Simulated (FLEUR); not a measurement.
# A series of single points on In

System: In (I4/mmm, 1 atom in the cell).
Method: Kohn-Sham DFT of a periodic cell, PBE, all-electron, no spin polarisation (FLEUR MaX-R8.1 (later development tree)).

The 7 runs differ only in the geometry, by an even scaling of the cell at fixed fractional positions. The structure derives from an entry of the Crystallography Open Database.

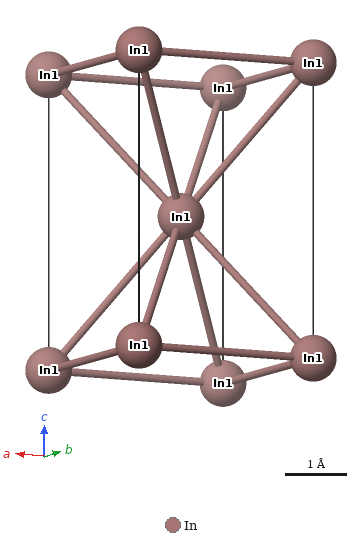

Figure 1. The structure of run 4 (ball-and-stick view of the cell 2 times as large as that of the calculation, set on its symmetry axes, seen at an oblique angle; atoms are numbered from 1 in the order of the input).

## Input of run 4
```
<?xml version="1.0" encoding="UTF-8" standalone="no"?>
<fleurInput fleurInputVersion="0.39">
   <comment>
      In                                                                                                  
   </comment>
   <calculationSetup>
      <cutoffs Kmax="3.8" Gmax="11.8" GmaxXC="11.8" numbands="0"/>
      <scfLoop itmax="60" minDistance="0.00001" maxIterBroyd="15" imix="Anderson" alpha="0.05" precondParam="0.0" spinf="2.0" sdNocoIR="T"/>
      <coreElectrons ctail="T" frcor="F" kcrel="0" coretail_lmax="0"/>
      <xcFunctional name="pbe" relativisticCorrections="F"/>
      <magnetism jspins="1"/>
      <soc l_soc="F" theta="0.0" phi="0.0" spav="F"/>
      <expertModes spex="0" secvar="F"/>
      <geometryOptimization l_f="T" forcealpha="1.0" forcemix="BFGS" epsdisp="0.0005" epsforce="0.0002"/>
      <ldaU l_linMix="F" mixParam="0.05" spinf="1.0"/>
   </calculationSetup>
   <cell>
      <bzIntegration valenceElectrons="21.0" mode="hist" fermiSmearingEnergy="0.00183747">
         <kPointListSelection listName="default-1"/>
         <!-- k-points included here -->
         <xi:include xmlns:xi="http://www.w3.org/2001/XInclude" href="kpts.xml"> </xi:include>
      </bzIntegration>
      <!-- symmetry operations included here -->
      <xi:include xmlns:xi="http://www.w3.org/2001/XInclude" href="sym.xml"> </xi:include>
      <bulkLattice scale="1.0">
         <bravaisMatrix>
            <row-1>   -3.0716931237535618     3.0716931237535618     4.6746155144230199</row-1>
            <row-2>    3.0716931237535618    -3.0716931237535618     4.6746155144230199</row-2>
            <row-3>    3.0716931237535618     3.0716931237535618    -4.6746155144230199</row-3>
         </bravaisMatrix>
      </bulkLattice>
   </cell>
   <atomSpecies>
      <species name="Indium (In)" element="In" atomicNumber="49">
         <mtSphere radius="2.66" gridPoints="879" logIncrement="0.015"/>
         <atomicCutoffs lmax="11" lnonsphr="8"/>
         <electronConfig flipSpins="F">
            <coreConfig>(1s1/2) (2s1/2) (2p1/2) (2p3/2) (3s1/2) (3p1/2) (3p3/2) (3d3/2) (3d5/2)</coreConfig>
            <valenceConfig>(4s1/2) (4p1/2) (4p3/2) (5s1/2) (4d3/2) (4d5/2) (5p1/2) (5p3/2)</valenceConfig>
            <stateOccupation state="(5p1/2)" spinUp="0.166667" spinDown="0.166667"/>
            <stateOccupation state="(5p3/2)" spinUp="0.333333" spinDown="0.333333"/>
         </electronConfig>
         <energyParameters s="5" p="5" d="4" f="4"/>
         <lo type="SCLO" l="0" n="4" eDeriv="0"/>
         <lo type="SCLO" l="1" n="4" eDeriv="0"/>
         <lo type="SCLO" l="1" n="4" eDeriv="1"/>
         <lo type="SCLO" l="2" n="4" eDeriv="2"/>
         <lo type="SCLO" l="3" n="4" eDeriv="2"/>
      </species>
   </atomSpecies>
   <atomGroups>
      <atomGroup species="Indium (In)">
         <relPos label="                   1">.0000000000 .0000000000 .0000000000</relPos>
         <force calculate="T" relaxXYZ="TTT"/>
      </atomGroup>
   </atomGroups>
   <output dos="F" band="F" slice="F">
      <checks vchk="F" cdinf="F"/>
      <bandDOS minEnergy="-.5*Htr" maxEnergy="0.5*Htr" sigma="0.015" storeEVData="T"/>
      <vacuumDOS vacdos="F" integ="F" star="F" nstars="0" locx1="0.0" locy1="0.0" locx2="0.0" locy2="0.0" nstm="0" tworkf="0.0"/>
      <unfoldingBand unfoldBand="F" supercellX="1" supercellY="1" supercellZ="1"/>
      <plotting iplot="0" polar="F">
         <plot TwoD="T" vec1="  1.0  0.0  0.0" vec2="  0.0  1.0  0.0" vec3="  0.0  0.0  1.0" zero="  0.0  0.0  0.0" file="plot"/>
      </plotting>
      <chargeDensitySlicing numkpt="0" minEigenval="0.0" maxEigenval="0.0" nnne="0" pallst="F"/>
      <specialOutput eonly="F"/>
      <moessbauerParams electricFieldGradient="T" isomerShift="T" coreHyperfine="T" valenceHyperfine="T"/>
      <magneticCircularDichroism mcd="F" energyLo="-10.0" energyUp="0.0"/>
   </output>
  <!-- We include the file relax.xml here to enable relaxations (see documentation) -->
  <xi:include xmlns:xi="http://www.w3.org/2001/XInclude" href="relax.xml"> <xi:fallback/> </xi:include>
</fleurInput>
```

Command:
```bash
inpgen -f crystal.txt -profile fastHighL; fleur_MPI
```

Lattice vectors (Å) and fractional positions of run 4:
```
  -1.625470    1.625470    2.473700
   1.625470   -1.625470    2.473700
   1.625470    1.625470   -2.473700
In  0.000000  0.000000  0.000000
```

Run 6 has the same physical settings and fractional positions; its lattice vectors (Å) are:
```
  -1.646860    1.646860    2.506252
   1.646860   -1.646860    2.506252
   1.646860    1.646860   -2.506252
```

## Results, with one run withheld

```csv
run,volume per atom (Å³),"free energy per atom, from the lowest run given (meV)"
1,24.575,43.22
2,25.098,27.94
3,25.621,16.41
4,26.144,8.19
5,26.666,2.95
6,27.189,?
7,27.712,0.00
```

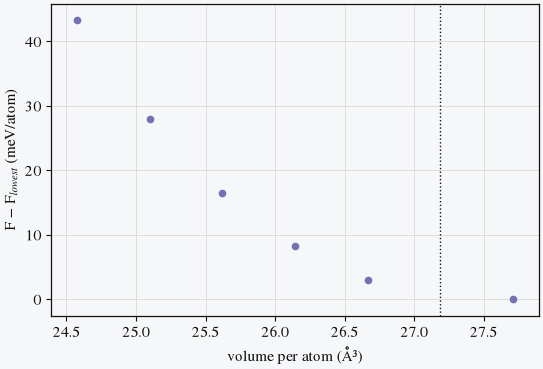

Figure 2. Free energy per atom of the runs given; the dotted line marks run 6.

Fit the runs given and predict run 6.

A cubic polynomial in V^(−2/3) (the Birch–Murnaghan form), fitted to the 6 runs given, misses them by at most 0.01 meV per atom. With x = V^(−2/3) − 0.11413 Å⁻², it reads F = 11.09 + 5134.1 x + 6.0041e+05 x² + 3.1063e+06 x³ (meV per atom). At run 6 it gives 0.31 meV per atom, and the run itself gives 0.34. The fit has its minimum at 27.522 Å³ per atom, where V d²F/dV² gives 34.8 GPa. Cell shape and fractional positions are held, so this is the stiffness under even scaling; the relaxed bulk modulus wasn't computed.

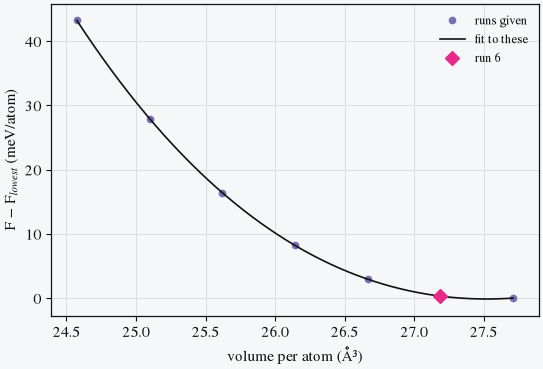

Figure 3. The fit and the withheld run.

## Output (run 6)
```
Welcome to FLEUR        (www.flapw.de)
      MaX-Release 8.1          (www.max-centre.eu)

 ========== k-point set info ==========
 Selected k-point list: default-1
 k-point list type: mesh
 11 x 11 x 11
 Number of k points: 126

 ------------Calculation Setup---------------------------
 Number of MPI-tasks      :            1
 Number of PE/node        :            1
 Number of OMP-threads    :            1
 Most efficient MPI parallelization for:
           1           2           3           6           7           9          14          18          21          42          63         126
 Additional eigenvalue parallelization possible
 Number of basis functions:          213
 Approximate size of matrices (H+S) per k-point:         0.001 GB
 --------------------------------------------------------

 Iteration:     1   Distance:       4.03616288 me/bohr^3

 Iteration:     2   Distance:       3.75126545 me/bohr^3

 Iteration:     3   Distance:       1.68185416 me/bohr^3

 Iteration:     4   Distance:       0.16059629 me/bohr^3

 Iteration:     5   Distance:       0.17147036 me/bohr^3

 Iteration:     6   Distance:       0.02375164 me/bohr^3

 Iteration:     7   Distance:       0.00495078 me/bohr^3

 Iteration:     8   Distance:       0.00378579 me/bohr^3

 Iteration:     9   Distance:       0.00022112 me/bohr^3

 Iteration:    10   Distance:       0.00014906 me/bohr^3

 Iteration:    11   Distance:       0.00002036 me/bohr^3

 Iteration:    12   Distance:       0.00000256 me/bohr^3

 ********************************************************************
 Run finished successfully
 Stop message:
   all done
 ********************************************************************
```

Wall-clock times: PBE equation of state (6 runs), 21 to 24 s each; PBE single point, 51 s. They ran on one thread of Arm Neoverse V1. The times give a sense of scale, and aren't a controlled comparison. The hosts were shared, so the times are rough.
